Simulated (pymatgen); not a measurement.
# Li₂Ti₃MnO₈: X-ray and neutron lines compared

Li₂Ti₃MnO₈ in the cubic space group P4₃32, a = 8.563 Å (computed by DFT). Both patterns were computed from this one structure by kinematic theory, for Co Kα radiation (1.7903 Å) and neutrons of 1.494 Å (nuclear scattering alone). The axis Q = 4π sin θ/λ doesn’t depend on the wavelength, so lines of the same planes stand at the same place.

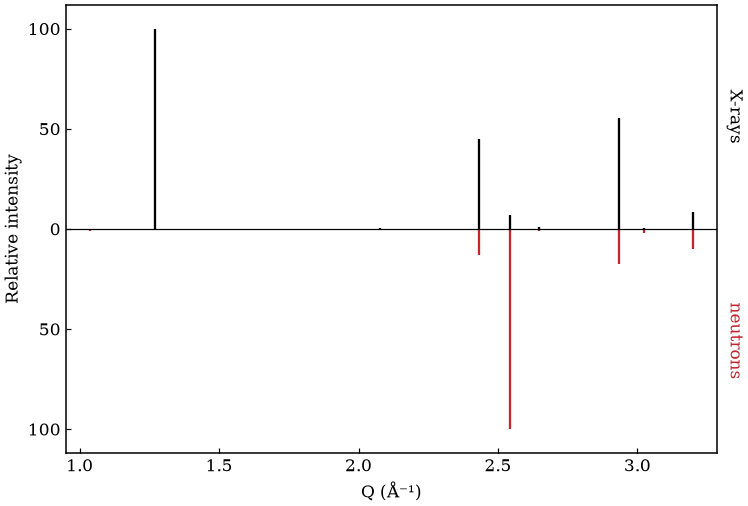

In the range that both cover, (111) (d = 4.944 Å) is the strongest line with X-rays and (222) (d = 2.472 Å) with neutrons. (222) goes from 7 % with X-rays to 100 % with neutrons. (400) goes from 55 % with X-rays to 18 % with neutrons. X-rays scatter from electrons, so Mn with 25 of them outweighs Li with 3, and the atoms' scattering falls off towards high Q. Neutrons scatter from nuclei, without such a fall-off, and with scattering lengths that have nothing to do with the number of electrons: −3.7 fm for Mn, −3.4 fm for Ti, 5.8 fm for O and −1.9 fm for Li. The negative sign of Mn, Ti and Li means a phase opposite to that of the other nuclei. Both patterns are scaled to their strongest line in the range shown; lines under about 0.5 % are missing. The structure is taken as given: this run doesn't tell whether it is the form that the compound takes at room conditions.

What the underlying runs cost (pymatgen, Li2Ti3MnO8), all on 1 thread of Arm Neoverse N1, shared host:

| run | wall time |
| --- | --- |
| X-ray powder pattern | 2.5 s |
| neutron powder pattern | 2.5 s |
